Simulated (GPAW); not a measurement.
# CsPbBr3 (Pm-3m): changed settings of a GW run in GPAW

What do changed inputs do to GW on CsPbBr3 (Pm-3m)?

Main program and level: GPAW 26.7.0; LDA and many-body steps on it, plane waves.

### 1. Starting point

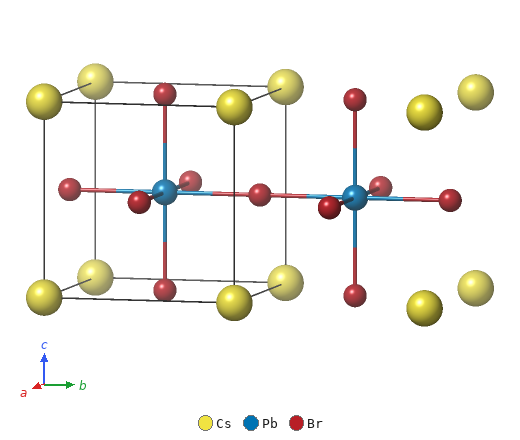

The cell as given, slightly off an axis (caesium yellow, lead blue, bromine red). 1×2×1 cells are drawn. Some periodic images of atoms are drawn too.

Coordinates:

```cif
data_structure
_symmetry_space_group_name_H-M 'Pm-3m'
_symmetry_Int_Tables_number 221
_cell_length_a 5.9486
_cell_length_b 5.9486
_cell_length_c 5.9486
_cell_angle_alpha 90.000
_cell_angle_beta 90.000
_cell_angle_gamma 90.000
_cell_volume 210.50
loop_
_atom_site_label
_atom_site_type_symbol
_atom_site_symmetry_multiplicity
_atom_site_Wyckoff_symbol
_atom_site_fract_x
_atom_site_fract_y
_atom_site_fract_z
_atom_site_occupancy
Cs1 Cs 1 a 0.00000 0.00000 0.00000 1
Pb1 Pb 1 b 0.50000 0.50000 0.50000 1
Br1 Br 3 c 0.50000 0.50000 0.00000 1
```

The cell and positions are those that the Materials Project relaxed with its own functionals (PBE, PBE+U or r2SCAN), kept fixed. Spin-orbit coupling is left out unless a step names it.

### 2. Base

This step: GPAW 26.7.0; G0W0 on LDA, plane waves, PAW.

G0W0 replaces the xc potential by the self-energy, built once from these orbitals. Only a window of levels is corrected, while the sums run over the empty bands that the input names.

Input file run.py:

```python
import json
import numpy as np
from gpaw.mpi import world
from gpaw.response.g0w0 import G0W0

gw = G0W0('full.gpw',
    filename='gw',
    kpts=[0, 9],
    bands=(20, 24),
    ecut=80,
    nbands=342,
    integrate_gamma='WS',
    ppa=True)
gw.calculate()
res = {mode: {k: v for k, v in r.items() if k != 'sigma_eskwn'}
       for mode, r in gw.all_results.items()}

if world.rank == 0:
    with open('result.json', 'w') as f:
        json.dump(res, f, default=lambda x: x.tolist())
```

The run is started by

```sh
mpirun -n 8 gpaw python run.py
```

Numbers of over 12 decimals in the logs are rounded to 6 here.

The program printed:

```text
Using integrator: PointIntegrator
FrequencyGridDescriptor(from 0.000+0.000j to 0.000+27.211j eV, 2 points)
Nonperiodic BCs:  [False False False]
Using integrator: PointIntegrator
FrequencyGridDescriptor(from 0.000+0.000j to 0.000+27.211j eV, 2 points)
Nonperiodic BCs:  [False False False]
  ___  _ _ _
 |   || | | |
 | | || | | |
 |__ ||_____|
 |___|

BZ k-points: Symmetries present (total): 48

  [... matrices ...]
64 k-points: 4 x 4 x 4 Monkhorst-Pack grid + [1/8,1/8,1/8]
10 k-points in the irreducible part of the Brillouin zone
       k-points in crystal coordinates                weights
   0:     0.00000000    0.00000000    0.00000000          1/64
   1:     0.25000000    0.00000000    0.00000000          6/64
   2:     0.25000000    0.25000000    0.00000000         12/64
   3:     0.25000000    0.25000000    0.25000000          8/64
   4:     0.50000000    0.00000000    0.00000000          3/64
   5:     0.50000000    0.25000000    0.00000000         12/64
   6:     0.50000000    0.25000000    0.25000000         12/64
   7:     0.50000000    0.50000000    0.00000000          3/64
   8:     0.50000000    0.50000000    0.25000000          6/64
   9:     0.50000000    0.50000000    0.50000000          1/64

Distributing spins, k-points and bands (1 x 2 x 4) over 8 processes
Number of blocks: 1

Quasi particle states:
k-points (IBZ indices): [0, 9]
Band range: (20, 24)
  [... matrices ...]
Computational parameters:
Plane wave cut-off: 80 eV
Number of bands: 342
Coulomb cutoff: None
Broadening: 0.1 eV

fxc modes: GW
Kernel: RPA
Using Godby-Needs plasmon-pole approximation:
  Fitting energy: i*E0, E0 = 1.000 Hartree
Summing all q:

Calculating screened Coulomb potential
No Coulomb truncation
FrequencyGridDescriptor(from 0.000+0.000j to 0.000+27.211j eV, 2 points)
Removing empty qpoint cache files...

Calculating chi0 body with:
    Ground state adapter containing:
    Number of spins: 1
    Number of kpoints: 64
    Number of irreducible kpoints: 10
    Number of completely occupied states: 22
    Number of partially occupied states: 22
    Occupied states memory: 9.063720703125 M / cpu

    Linear response parametrization:
    q_c: [0.0, 0.0, 0.0]
    Number of frequency points: 2
    Planewave cutoff: 80.0
    Number of bands: 342
    Number of planewaves: 341
    Broadening (eta): 1e-06
    comm.size: 8
    kncomm.size: 8
    blockcomm.size: 1

    Memory estimate of potentially large arrays:
        chi0_wGG: 3.548615 M / cpu
Integrating chi0 body.

Symmetries of q_c:
    Direct symmetries (Uq -> q): 48
    Indirect symmetries (TUq -> q): 0
In total 48 allowed symmetries.

  [... matrices ...]
10 groups of equivalent kpoints. 84.375% reduction.

Integral kind: response function
Integrating chi0 head and wings.

Symmetries of q_c:
    Direct symmetries (Uq -> q): 48
    Indirect symmetries (TUq -> q): 0
In total 48 allowed symmetries.

  [... matrices ...]
10 groups of equivalent kpoints. 84.375% reduction.

Integral kind: response function wings

Calculating chi0 body with:
    Ground state adapter containing:
    Number of spins: 1
    Number of kpoints: 64
    Number of irreducible kpoints: 10
    Number of completely occupied states: 22
    Number of partially occupied states: 22
    Occupied states memory: 9.063720703125 M / cpu

[... the further q-points ...]

Results:
f:      Occupation numbers
eps:     KS-eigenvalues [eV]
vxc:     KS vxc [eV]
exx:     Exact exchange [eV]
sigma:   Self-energies [eV]
dsigma:  Self-energy derivatives
Z:       Renormalization factors
qp:      QP-energies [eV]

k-point 0 (0): (0.000, 0.000, 0.000)                GW
band       f     eps     vxc     exx   sigma  dsigma       Z      qp
                                                                   GW
  20   1.000   0.044 -15.612 -19.179   2.506  -0.275   0.784  -0.789
  21   1.000   0.044 -15.612 -19.179   2.506  -0.275   0.784  -0.789
  22   0.000   4.667  -7.661  -3.651  -3.153  -0.179   0.848   5.395
  23   0.000   5.937  -7.280  -3.214  -3.148  -0.177   0.849   6.717

k-point 1 (9): (0.500, 0.500, 0.500)                GW
band       f     eps     vxc     exx   sigma  dsigma       Z      qp
                                                                   GW
  20   1.000   0.411 -15.974 -19.522   2.489  -0.272   0.786  -0.421
  21   1.000   1.810 -17.890 -19.022   1.023  -0.244   0.804   1.722
  22   0.000   3.291 -12.054  -8.085  -2.994  -0.218   0.821   4.091
  23   0.000   3.291 -12.054  -8.085  -2.994  -0.218   0.821   4.091
```

The job ended after 3.3 min (8 MPI ranks of Intel Xeon Platinum 8488C (Sapphire Rapids), shared host; peak memory 4.6 GiB).

This step gave:

* G0W0 gap on the points computed: 2.369 eV
* least direct G0W0 gap on the computed points: 2.369 eV
* Z at the valence top: 0.8037
* Z at the conduction bottom: 0.8207
* starting gap on the mesh: 1.482 eV
* k of the valence top: 0.5, 0.5, 0.5
* k of the conduction bottom: 0.5, 0.5, 0.5

The gap on the mesh goes from 1.48 eV to 2.37 eV, a correction of +0.89 eV.

### 3. Treatment of q = 0

run.py: that of step 2 with these lines changed.

```diff
@@ -11,3 +11,3 @@
     nbands=342,
-    integrate_gamma='WS',
+    integrate_gamma='sphere',
     ppa=True)
```

The run is started by

```sh
mpirun -n 8 gpaw python run.py
```

The program printed:

```text
Using integrator: PointIntegrator
FrequencyGridDescriptor(from 0.000+0.000j to 0.000+27.211j eV, 2 points)
Nonperiodic BCs:  [False False False]
Using integrator: PointIntegrator
FrequencyGridDescriptor(from 0.000+0.000j to 0.000+27.211j eV, 2 points)
Nonperiodic BCs:  [False False False]
  ___  _ _ _
 |   || | | |
 | | || | | |
 |__ ||_____|
 |___|

BZ k-points: Symmetries present (total): 48

  [... matrices ...]
64 k-points: 4 x 4 x 4 Monkhorst-Pack grid + [1/8,1/8,1/8]
10 k-points in the irreducible part of the Brillouin zone
       k-points in crystal coordinates                weights
   0:     0.00000000    0.00000000    0.00000000          1/64
   1:     0.25000000    0.00000000    0.00000000          6/64
   2:     0.25000000    0.25000000    0.00000000         12/64
[...]
8:     0.50000000    0.50000000    0.25000000          6/64
   9:     0.50000000    0.50000000    0.50000000          1/64

Distributing spins, k-points and bands (1 x 2 x 4) over 8 processes
Number of blocks: 1

Quasi particle states:
k-points (IBZ indices): [0, 9]
Band range: (20, 24)
  [... matrices ...]
Computational parameters:
Plane wave cut-off: 80 eV
Number of bands: 342
Coulomb cutoff: None
Broadening: 0.1 eV

fxc modes: GW
Kernel: RPA
Using Godby-Needs plasmon-pole approximation:
  Fitting energy: i*E0, E0 = 1.000 Hartree
Summing all q:

Calculating screened Coulomb potential
No Coulomb truncation
FrequencyGridDescriptor(from 0.000+0.000j to 0.000+27.211j eV, 2 points)
Removing empty qpoint cache files...

Calculating chi0 body with:
    Ground state adapter containing:
    Number of spins: 1
    Number of kpoints: 64
    Number of irreducible kpoints: 10
    Number of completely occupied states: 22
    Number of partially occupied states: 22
[...]
q_c: [0.0, 0.0, 0.0]
    Number of frequency points: 2
    Planewave cutoff: 80.0
    Number of bands: 342
    Number of planewaves: 341
    Broadening (eta): 1e-06
    comm.size: 8
    kncomm.size: 8
    blockcomm.size: 1

    Memory estimate of potentially large arrays:
        chi0_wGG: 3.548615 M / cpu
Integrating chi0 body.

Symmetries of q_c:
    Direct symmetries (Uq -> q): 48
    Indirect symmetries (TUq -> q): 0
In total 48 allowed symmetries.

  [... matrices ...]
10 groups of equivalent kpoints. 84.375% reduction.

Integral kind: response function
Integrating chi0 head and wings.

Symmetries of q_c:
    Direct symmetries (Uq -> q): 48
    Indirect symmetries (TUq -> q): 0
In total 48 allowed symmetries.

  [... matrices ...]
10 groups of equivalent kpoints. 84.375% reduction.

Integral kind: response function wings

Calculating chi0 body with:
    Ground state adapter containing:
    Number of spins: 1
    Number of kpoints: 64
    Number of irreducible kpoints: 10
    Number of completely occupied states: 22
    Number of partially occupied states: 22
    Occupied states memory: 9.063720703125 M / cpu

[... the further q-points ...]

Results:
f:      Occupation numbers
eps:     KS-eigenvalues [eV]
vxc:     KS vxc [eV]
exx:     Exact exchange [eV]
sigma:   Self-energies [eV]
dsigma:  Self-energy derivatives
Z:       Renormalization factors
qp:      QP-energies [eV]

k-point 0 (0): (0.000, 0.000, 0.000)                GW
band       f     eps     vxc     exx   sigma  dsigma       Z      qp
                                                                   GW
  20   1.000   0.044 -15.612 -19.179   2.436  -0.271   0.787  -0.846
  21   1.000   0.044 -15.612 -19.179   2.436  -0.271   0.787  -0.846
  22   0.000   4.667  -7.661  -3.651  -3.090  -0.175   0.851   5.450
[...]
k-point 1 (9): (0.500, 0.500, 0.500)                GW
band       f     eps     vxc     exx   sigma  dsigma       Z      qp
                                                                   GW
[...]
22   0.000   3.291 -12.054  -8.085  -2.948  -0.215   0.823   4.132
  23   0.000   3.291 -12.054  -8.085  -2.948  -0.215   0.823   4.132
```

Run time: 3.4 min. Hardware: 8 MPI ranks; peak memory 4.6 GiB; 27 min of CPU time.

This step gave:

| Quantity | Value |
| --- | --- |
| G0W0 gap on the points computed | 2.437 eV |
| least direct G0W0 gap on the computed points | 2.437 eV |
| Z at the valence top | 0.8061 |
| Z at the conduction bottom | 0.8233 |
| starting gap on the mesh | 1.482 eV |
| k of the valence top | 0.5, 0.5, 0.5 |
| k of the conduction bottom | 0.5, 0.5, 0.5 |

Against G0W0 in GPAW (4×4×4 mesh, 342 bands, screening to 80 eV, Godby-Needs plasmon pole), the gap moves by +0.068 eV.

### 4. Low response cutoff

run.py: that of step 3 with these lines changed.

```diff
@@ -9,5 +9,5 @@
     bands=(20, 24),
-    ecut=80,
+    ecut=10,
     nbands=342,
-    integrate_gamma='sphere',
+    integrate_gamma='WS',
     ppa=True)
```

The run is started by

```sh
mpirun -n 8 gpaw python run.py
```

The program printed:

```text
Using integrator: PointIntegrator
FrequencyGridDescriptor(from 0.000+0.000j to 0.000+27.211j eV, 2 points)
Nonperiodic BCs:  [False False False]
Using integrator: PointIntegrator
FrequencyGridDescriptor(from 0.000+0.000j to 0.000+27.211j eV, 2 points)
Nonperiodic BCs:  [False False False]
  ___  _ _ _
 |   || | | |
 | | || | | |
 |__ ||_____|
 |___|

BZ k-points: Symmetries present (total): 48

  [... matrices ...]
64 k-points: 4 x 4 x 4 Monkhorst-Pack grid + [1/8,1/8,1/8]
10 k-points in the irreducible part of the Brillouin zone
       k-points in crystal coordinates                weights
   0:     0.00000000    0.00000000    0.00000000          1/64
   1:     0.25000000    0.00000000    0.00000000          6/64
   2:     0.25000000    0.25000000    0.00000000         12/64
[...]
8:     0.50000000    0.50000000    0.25000000          6/64
   9:     0.50000000    0.50000000    0.50000000          1/64

Distributing spins, k-points and bands (1 x 2 x 4) over 8 processes
Number of blocks: 1

Quasi particle states:
k-points (IBZ indices): [0, 9]
Band range: (20, 24)
  [... matrices ...]
Computational parameters:
Plane wave cut-off: 10 eV
Number of bands: 342
Coulomb cutoff: None
Broadening: 0.1 eV

fxc modes: GW
Kernel: RPA
Using Godby-Needs plasmon-pole approximation:
  Fitting energy: i*E0, E0 = 1.000 Hartree
Summing all q:

Calculating screened Coulomb potential
No Coulomb truncation
FrequencyGridDescriptor(from 0.000+0.000j to 0.000+27.211j eV, 2 points)
Removing empty qpoint cache files...

Calculating chi0 body with:
    Ground state adapter containing:
    Number of spins: 1
    Number of kpoints: 64
    Number of irreducible kpoints: 10
    Number of completely occupied states: 22
    Number of partially occupied states: 22
[...]
q_c: [0.0, 0.0, 0.0]
    Number of frequency points: 2
    Planewave cutoff: 10.0
    Number of bands: 342
    Number of planewaves: 19
    Broadening (eta): 1e-06
    comm.size: 8
    kncomm.size: 8
    blockcomm.size: 1

    Memory estimate of potentially large arrays:
        chi0_wGG: 0.011017 M / cpu
Integrating chi0 body.

Symmetries of q_c:
    Direct symmetries (Uq -> q): 48
    Indirect symmetries (TUq -> q): 0
In total 48 allowed symmetries.

  [... matrices ...]
10 groups of equivalent kpoints. 84.375% reduction.

Integral kind: response function
Integrating chi0 head and wings.

Symmetries of q_c:
    Direct symmetries (Uq -> q): 48
    Indirect symmetries (TUq -> q): 0
In total 48 allowed symmetries.

  [... matrices ...]
10 groups of equivalent kpoints. 84.375% reduction.

Integral kind: response function wings

Calculating chi0 body with:
    Ground state adapter containing:
    Number of spins: 1
    Number of kpoints: 64
    Number of irreducible kpoints: 10
    Number of completely occupied states: 22
    Number of partially occupied states: 22
    Occupied states memory: 9.063720703125 M / cpu

[... the further q-points ...]

Results:
f:      Occupation numbers
eps:     KS-eigenvalues [eV]
vxc:     KS vxc [eV]
exx:     Exact exchange [eV]
sigma:   Self-energies [eV]
dsigma:  Self-energy derivatives
Z:       Renormalization factors
qp:      QP-energies [eV]

k-point 0 (0): (0.000, 0.000, 0.000)                GW
band       f     eps     vxc     exx   sigma  dsigma       Z      qp
                                                                   GW
  20   1.000   0.044 -15.612 -19.179   2.788  -0.214   0.824  -0.598
  21   1.000   0.044 -15.612 -19.179   2.788  -0.214   0.824  -0.598
  22   0.000   4.667  -7.661  -3.651  -3.065  -0.177   0.850   5.470
[...]
k-point 1 (9): (0.500, 0.500, 0.500)                GW
band       f     eps     vxc     exx   sigma  dsigma       Z      qp
                                                                   GW
[...]
22   0.000   3.291 -12.054  -8.085  -2.454  -0.189   0.841   4.565
  23   0.000   3.291 -12.054  -8.085  -2.454  -0.189   0.841   4.565
```

Elapsed: 1.7 min, on 8 MPI ranks; peak memory 4.4 GiB; 14 min of CPU time.

Numbers from this step:

| Item | Value |
| --- | --- |
| G0W0 gap on the points computed | 2.358 eV |
| least direct G0W0 gap on the computed points | 2.358 eV |
| Z at the valence top | 0.8423 |
| Z at the conduction bottom | 0.8408 |
| starting gap on the mesh | 1.482 eV |
| k of the valence top | 0.5, 0.5, 0.5 |
| k of the conduction bottom | 0.5, 0.5, 0.5 |

### 5. Fewer bands

run.py: that of step 4 with these lines changed.

```diff
@@ -9,4 +9,4 @@
     bands=(20, 24),
-    ecut=10,
-    nbands=342,
+    ecut=80,
+    nbands=32,
     integrate_gamma='WS',
```

The run is started by

```sh
mpirun -n 8 gpaw python run.py
```

The program printed:

```text
Using integrator: PointIntegrator
FrequencyGridDescriptor(from 0.000+0.000j to 0.000+27.211j eV, 2 points)
Nonperiodic BCs:  [False False False]
Using integrator: PointIntegrator
FrequencyGridDescriptor(from 0.000+0.000j to 0.000+27.211j eV, 2 points)
Nonperiodic BCs:  [False False False]
  ___  _ _ _
 |   || | | |
 | | || | | |
 |__ ||_____|
 |___|

BZ k-points: Symmetries present (total): 48

  [... matrices ...]
64 k-points: 4 x 4 x 4 Monkhorst-Pack grid + [1/8,1/8,1/8]
10 k-points in the irreducible part of the Brillouin zone
       k-points in crystal coordinates                weights
   0:     0.00000000    0.00000000    0.00000000          1/64
   1:     0.25000000    0.00000000    0.00000000          6/64
   2:     0.25000000    0.25000000    0.00000000         12/64
[...]
8:     0.50000000    0.50000000    0.25000000          6/64
   9:     0.50000000    0.50000000    0.50000000          1/64

Distributing spins, k-points and bands (1 x 2 x 4) over 8 processes
Number of blocks: 1

Quasi particle states:
k-points (IBZ indices): [0, 9]
Band range: (20, 24)
  [... matrices ...]
Computational parameters:
Plane wave cut-off: 80 eV
Number of bands: 32
Coulomb cutoff: None
Broadening: 0.1 eV

fxc modes: GW
Kernel: RPA
Using Godby-Needs plasmon-pole approximation:
  Fitting energy: i*E0, E0 = 1.000 Hartree
Summing all q:

Calculating screened Coulomb potential
No Coulomb truncation
FrequencyGridDescriptor(from 0.000+0.000j to 0.000+27.211j eV, 2 points)
Removing empty qpoint cache files...

Calculating chi0 body with:
    Ground state adapter containing:
    Number of spins: 1
    Number of kpoints: 64
    Number of irreducible kpoints: 10
    Number of completely occupied states: 22
    Number of partially occupied states: 22
[...]
q_c: [0.0, 0.0, 0.0]
    Number of frequency points: 2
    Planewave cutoff: 80.0
    Number of bands: 32
    Number of planewaves: 341
    Broadening (eta): 1e-06
    comm.size: 8
    kncomm.size: 8
    blockcomm.size: 1

    Memory estimate of potentially large arrays:
        chi0_wGG: 3.548615 M / cpu
Integrating chi0 body.

Symmetries of q_c:
    Direct symmetries (Uq -> q): 48
    Indirect symmetries (TUq -> q): 0
In total 48 allowed symmetries.

  [... matrices ...]
10 groups of equivalent kpoints. 84.375% reduction.

Integral kind: response function
Integrating chi0 head and wings.

Symmetries of q_c:
    Direct symmetries (Uq -> q): 48
    Indirect symmetries (TUq -> q): 0
In total 48 allowed symmetries.

  [... matrices ...]
10 groups of equivalent kpoints. 84.375% reduction.

Integral kind: response function wings

Calculating chi0 body with:
    Ground state adapter containing:
    Number of spins: 1
    Number of kpoints: 64
    Number of irreducible kpoints: 10
    Number of completely occupied states: 22
    Number of partially occupied states: 22
    Occupied states memory: 9.063720703125 M / cpu

[... the further q-points ...]

Results:
f:      Occupation numbers
eps:     KS-eigenvalues [eV]
vxc:     KS vxc [eV]
exx:     Exact exchange [eV]
sigma:   Self-energies [eV]
dsigma:  Self-energy derivatives
Z:       Renormalization factors
qp:      QP-energies [eV]

k-point 0 (0): (0.000, 0.000, 0.000)                GW
band       f     eps     vxc     exx   sigma  dsigma       Z      qp
                                                                   GW
  20   1.000   0.044 -15.612 -19.179   3.355  -0.306   0.766  -0.118
  21   1.000   0.044 -15.612 -19.179   3.356  -0.306   0.766  -0.118
  22   0.000   4.667  -7.661  -3.651  -1.796  -0.163   0.860   6.572
[...]
k-point 1 (9): (0.500, 0.500, 0.500)                GW
band       f     eps     vxc     exx   sigma  dsigma       Z      qp
                                                                   GW
[...]
22   0.000   3.291 -12.054  -8.085  -1.440  -0.214   0.824   5.374
  23   0.000   3.291 -12.054  -8.085  -1.440  -0.214   0.824   5.374
```

The job ended after 28 s (8 MPI ranks; peak memory 3.5 GiB; 3.7 min of CPU time).

Numbers from this step:

```
G0W0 gap on the points computed              : 2.754 eV
least direct G0W0 gap on the computed points : 2.754 eV
Z at the valence top                         : 0.8001
Z at the conduction bottom                   : 0.8237
starting gap on the mesh                     : 1.482 eV
k of the valence top                         : 0.5, 0.5, 0.5
k of the conduction bottom                   : 0.5, 0.5, 0.5
```

### 6. Point off the mesh

run.py: that of step 5 with these lines changed.

```diff
@@ -7,6 +7,6 @@
     filename='gw',
-    kpts=[0, 9],
+    kpts=[[0.137, 0.291, 0]],
     bands=(20, 24),
     ecut=80,
-    nbands=32,
+    nbands=342,
     integrate_gamma='WS',
```

The run is started by

```sh
mpirun -n 8 gpaw python run.py
```

The program printed:

```text

--- the script ended with ---
ValueError: Could not find k-point: [0.137, 0.291, 0]
```

Run time: 13 s. Hardware: 8 MPI ranks; peak memory 1.3 GiB.

The run stopped with an error after 13 s.

The program's words: ValueError: Could not find k-point: [0.137, 0.291, 0]

The fault put into this input: point off the mesh.

(Continued in part 2 of 2.)

[Paths, hosts, dates, memory and timing lines, banners, echoed tables and standing remarks are left out of the program output.]

[Logs are printed without paths, hosts, clocks, repeated set-up lines and the standing remarks that a program may print on its own settings, such as how far it seeks lower states.]

[Runs of the session that timed out or met a known fault of the program may be left out.]

[Hosts, paths, dates, database ids (printed as entryN), source tags and the programs' standing remarks are cut or masked in the printed files.]
